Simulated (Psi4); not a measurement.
# CHFO (formyl fluoride) at wB97X/def2-TZVPP

Aim: the vertical ionisation energy of CHFO (formyl fluoride) at wB97X/def2-TZVPP, from 2 runs. 

The calculation is run with Psi4 1.11.

2 further runs of the same task are left out: 2 set aside as unsound or not needed.

**Measured values to compare with.**

NIST CCCBDB quotes, for the gas: dipole moment 2.02 D.

The runs below are set against these values where they give the same quantity.

## (1) The structure to begin with

CHFO has 4 atoms, charge 0, and is taken as a singlet. SMILES: `O=CF`. The shape is that of a PBE0-D4/def2-TZVP optimisation.

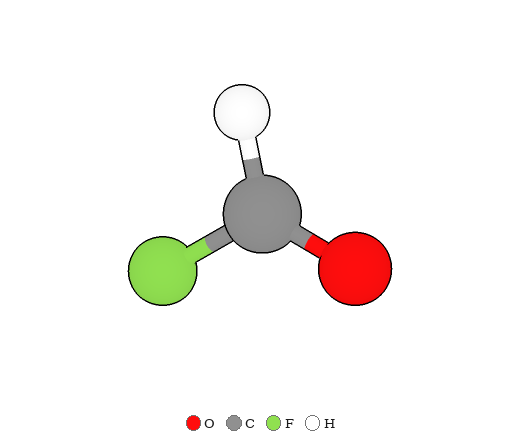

Viewed from a chosen angle; oxygen red, carbon grey, fluorine green, hydrogen white.

## (2) A single-point energy at wB97X/def2-TZVPP

chfo.inp

```
memory 2.2 GB

molecule molecule1 {
  O     -0.889340     0.201180     0.827740
  C     -0.046400     0.067520     0.021620
  F      0.585200    -1.091810    -0.181820
  H      0.350540     0.823120    -0.667550
  symmetry c1
}

set {
  basis                def2-TZVPP
  puream               true
  e_convergence        1e-09
  d_convergence        1e-08
  scf_type             pk
  dft_radial_points    99
  dft_spherical_points 590
}

e, wfn = energy("wb97x", return_wfn=True)
oeprop(wfn, "WIBERG_LOWDIN_INDICES", "MAYER_INDICES", "LOWDIN_CHARGES")
```

The run is started by

```
psi4 -i chfo.inp -o chfo.out -n 1
```

chfo.out:

```text
Psi4 1.11 release

   => Loading Basis Set <=

    Name: DEF2-TZVPP
    Role: ORBITAL
    Keyword: BASIS

         ---------------------------------------------------------
                                   SCF
                              RKS Reference
                        1 Threads,   2098 MiB Core
         ---------------------------------------------------------

  ==> Geometry <==

    Molecular point group: c1
    Full point group: C1

    Geometry (in Angstrom), charge = 0, multiplicity = 1:

       Center              X                  Y                   Z               Mass
    ------------   -----------------  -----------------  -----------------  -----------------
         O           -0.820371457669     0.532109385469     0.632494495115    15.994914619570
         C            0.022568542331     0.398449385469    -0.173625504885    12.000000000000
         F            0.654168542331    -0.760880614531    -0.377065504885    18.998403162730
         H            0.419508542331     1.154049385469    -0.862795504885     1.007825032230

  Running in c1 symmetry.

  Rotational constants: A =      3.07776  B =      0.39583  C =      0.35072 [cm^-1]
  Rotational constants: A =  92268.87880  B =  11866.67136  C =  10514.41568 [MHz]
  Nuclear repulsion =   67.665503781209736

  Charge       = 0
  Multiplicity = 1
  Electrons    = 24
  Nalpha       = 12
  Nbeta        = 12

  ==> Algorithm <==

  SCF Algorithm Type is PK.
  DIIS enabled.
  MOM disabled.
  Fractional occupation disabled.
  Guess Type is SAD.
  Energy threshold   = 1.00e-09
  Density threshold  = 1.00e-08
  Integral threshold = 1.00e-12

  ==> Primary Basis <==

  Basis Set: DEF2-TZVPP
    Blend: DEF2-TZVPP
    Number of shells: 39
    Number of basis functions: 107
    Number of Cartesian functions: 123
    Spherical Harmonics?: true
    Max angular momentum: 3

  ==> DFT Potential <==

   => LibXC <=

    Version 7.1.2

   => Composite Functional: WB97X <=

    wB97X Hyb-GGA Exchange-Correlation Functional

    Deriv               =              1
    GGA                 =           TRUE
    Meta                =          FALSE

    Exchange Hybrid     =           TRUE
    MP2 Hybrid          =          FALSE

   => Exchange-Correlation Functionals <=

    1.0000   wB97X range-separated functional

   => Exact (HF) Exchange <=

    0.8423            HF,LR [omega = 0.3000]
    0.1577               HF

   => LibXC Density Thresholds  <==

    XC_HYB_GGA_XC_WB97X:  1.00E-14

   => Molecular Quadrature <=

    Radial Scheme          =       TREUTLER
    Pruning Scheme         =           NONE
    Nuclear Scheme         =       TREUTLER

    Blocking Scheme        =         OCTREE
    BS radius alpha        =              1
    Pruning alpha          =              1
    Radial Points          =             99
    Spherical Points       =            590
    Total Points           =         225591
    Total Blocks           =           1702
    Max Points             =            256
    Max Functions          =            105
    Weights Tolerance      =       1.00E-15

  ==> Integral Setup <==

  Using in-core PK algorithm.
   Calculation information:
      Number of atoms:                   4
      Number of AO shells:              39
      Number of primitives:             68
      Number of atomic orbitals:       123
      Number of basis functions:       107

      Integral cutoff                 1.00e-12
      Number of threads:                 1

  Performing in-core PK
  Using 50086593 doubles for integral storage.
  We computed 291994 shell quartets total.
  Whereas there are 304590 unique shell quartets.

  Computing range-separated integrals for PK
  We computed 291994 wK shell quartets total.
  Whereas there are 304590 wK unique shell quartets.

  ==> DiskJK: Disk-Based J/K Matrices <==

    J tasked:                  Yes
    K tasked:                  Yes
    wK tasked:                 Yes
    Omega:               3.000E-01
    Memory [MiB]:             1000
    Schwarz Cutoff:          1E-12

  Cached 50.0% of DFT collocation blocks in 0.298 [GiB].

  Minimum eigenvalue in the overlap matrix is 6.8005895052E-04.
  Reciprocal condition number of the overlap matrix is 1.1462069065E-04.
    Using symmetric orthogonalization.

  ==> Pre-Iterations <==

  SCF Guess: Superposition of Atomic Densities via on-the-fly atomic UHF (no occupation information).

   -------------------------
    Irrep   Nso     Nmo
   -------------------------
     A        107     107
   -------------------------
    Total     107     107
   -------------------------

  ==> Iterations <==

                        Total Energy        Delta E     RMS |[F,P]|

   @RKS iter SAD:  -213.23149396708340   -2.13231e+02   0.00000e+00
   @RKS iter   1:  -213.70215587476730   -4.70662e-01   5.39320e-03 DIIS/ADIIS
   @RKS iter   2:  -213.63233290024584    6.98230e-02   6.96052e-03 DIIS/ADIIS
   @RKS iter   3:  -213.81134958538266   -1.79017e-01   6.50499e-04 DIIS/ADIIS
   @RKS iter   4:  -213.81264665835801   -1.29707e-03   2.94489e-04 DIIS/ADIIS
   @RKS iter   5:  -213.81292778614659   -2.81128e-04   6.61764e-05 DIIS
   @RKS iter   6:  -213.81295118874252   -2.34026e-05   1.58800e-05 DIIS
   @RKS iter   7:  -213.81295339016572   -2.20142e-06   3.81165e-06 DIIS
   @RKS iter   8:  -213.81295367584789   -2.85682e-07   9.00174e-07 DIIS
   @RKS iter   9:  -213.81295368965630   -1.38084e-08   2.08122e-07 DIIS
   @RKS iter  10:  -213.81295369005500   -3.98700e-10   3.12416e-08 DIIS
   @RKS iter  11:  -213.81295369006605   -1.10560e-11   5.25339e-09 DIIS
  Energy and wave function converged.

  ==> Post-Iterations <==

   Electrons on quadrature grid:
      Ntotal   =   23.9999999538 ; deviation = -4.621e-08

    Orbital Energies [Eh]
    ---------------------

    Doubly Occupied:

       1A    -24.783099     2A    -19.232804     3A    -10.437969
       4A     -1.394378     5A     -1.224236     6A     -0.792024
       7A     -0.694714     8A     -0.632433     9A     -0.623102
      10A     -0.536860    11A     -0.507990    12A     -0.441969

    Virtual:

      13A      0.057844    14A      0.152015    15A      0.189704
      16A      0.219556    17A      0.282340    18A      0.346773
      19A      0.375006    20A      0.488617    21A      0.505990
      22A      0.566034    23A      0.589710    24A      0.609389
      25A      0.651836    26A      0.687443    27A      0.736272
      28A      0.775764    29A      0.859604    30A      0.891457
      31A      0.901403    32A      1.001768    33A      1.039786
      34A      1.075969    35A      1.187569    36A      1.354211
      37A      1.453679    38A      1.465481    39A      1.471812
      40A      1.536938    41A      1.704025    42A      1.792423
      43A      1.912616    44A      2.017705    45A      2.070473
      46A      2.196750    47A      2.238105    48A      2.278349
      49A      2.411878    50A      2.440055    51A      2.511301
      52A      2.631698    53A      2.722124    54A      2.805481
      55A      2.904213    56A      2.931692    57A      2.976006
      58A      3.001543    59A      3.016118    60A      3.127748
      61A      3.140455    62A      3.170321    63A      3.335191
      64A      3.398063    65A      3.476297    66A      3.485064
      67A      3.628896    68A      3.733156    69A      3.780231
      70A      3.819361    71A      3.848448    72A      3.952970
      73A      3.988669    74A      4.350485    75A      4.384970
      76A      4.667305    77A      4.821230    78A      4.936781
      79A      5.093524    80A      5.197923    81A      5.279369
      82A      5.335844    83A      5.727294    84A      5.835640
      85A      6.194514    86A      6.399555    87A      6.486871
      88A      6.519734    89A      6.604877    90A      6.813477
      91A      6.902710    92A      6.942223    93A      6.948130
      94A      7.063397    95A      7.105915    96A      7.225562
      97A      7.331788    98A      7.516114    99A      7.919046
     100A      8.391907   101A      8.488388   102A      8.808410
     103A      8.990182   104A      9.046758   105A     23.372007
     106A     43.699653   107A     56.967230

    Final Occupation by Irrep:
              A
    DOCC [    12 ]
    NA   [    12 ]
    NB   [    12 ]

  @RKS Final Energy:  -213.81295369006605

   => Energetics <=

    Nuclear Repulsion Energy =             67.6655037812097362
    One-Electron Energy =                -428.4146188350117086
    Two-Electron Energy =                 164.7386940454654791
    DFT Exchange-Correlation Energy =     -17.8025326817295628
    Empirical Dispersion Energy =           0.0000000000000000
    VV10 Nonlocal Energy =                  0.0000000000000000
    Total Energy =                       -213.8129536900660526

Computation Completed

Properties will be evaluated at   0.000000,   0.000000,   0.000000 [a0]

Properties computed using the SCF density matrix

 Multipole Moments:

 ------------------------------------------------------------------------------------
     Multipole            Electronic (a.u.)      Nuclear  (a.u.)        Total (a.u.)
 ------------------------------------------------------------------------------------

 L = 1.  Multiply by 2.5417464519 to convert [e a0] to [Debye]
 Dipole X            :          0.6638542           -0.2277781            0.4360761
 Dipole Y            :         -1.3936357            1.8022228            0.4085871
 Dipole Z            :         -0.1476040           -0.4500990           -0.5977029
 Magnitude           :                                                    0.8451950

 ------------------------------------------------------------------------------------

	total time  =         26 seconds =       0.43 minutes

Properties will be evaluated at   0.000000,   0.000000,   0.000000 [a0]
OEProp: No title given, name of density matrix used for the following properties is 'SCF density'
  Lowdin Charges: (a.u.)
   Center  Symbol    Alpha    Beta     Spin     Total
       1     O     3.91056  3.91056  0.00000  0.17889
       2     C     3.17947  3.17947  0.00000 -0.35894
       3     F     4.40633  4.40633  0.00000  0.18735
       4     H     0.50364  0.50364  0.00000 -0.00729

  Total alpha = 12.00000, Total beta = 12.00000, Total charge =  0.00000

  Mayer Bond Indices:

  Irrep: 1 Size: 4 x 4

                 1                   2                   3                   4

    1     0.00000000000000     2.16718870643625     0.03431294833856     0.02320664027518
    2     2.16718870643625     0.00000000000000     1.07694924360924     0.96982427423337
    3     0.03431294833856     1.07694924360924     0.00000000000000    -0.00088756709163
    4     0.02320664027518     0.96982427423337    -0.00088756709163     0.00000000000000

  Atomic Valences:

 #  #
 Irrep: 1
      1:    2.224708295049994
      2:    4.213962224278862
      3:    1.110374624856171
      4:    0.992143347416929

  Wiberg Bond Indices using Orthogonal Lowdin Orbitals:

  Irrep: 1 Size: 4 x 4

                 1                   2                   3                   4

    1     0.00000000000000     2.88205789193192     0.16579603081920     0.14280392212766
    2     2.88205789193192     0.00000000000000     1.81229890827894     0.97333371515449
    3     0.16579603081920     1.81229890827894     0.00000000000000     0.09402003257707
    4     0.14280392212766     0.97333371515449     0.09402003257707     0.00000000000000

  Atomic Valences:

 #  #
 Irrep: 1
      1:    3.190657844878789
      2:    5.667690515365346
      3:    2.072114971675203
      4:    1.210157669859220

    Psi4 run time: 0:00:26.63
```

It took 29 s on 1 thread of AMD EPYC 7R43 (Zen 3), shared host; peak memory 0.88 GiB.

(Part 1 of 2 ends here.)
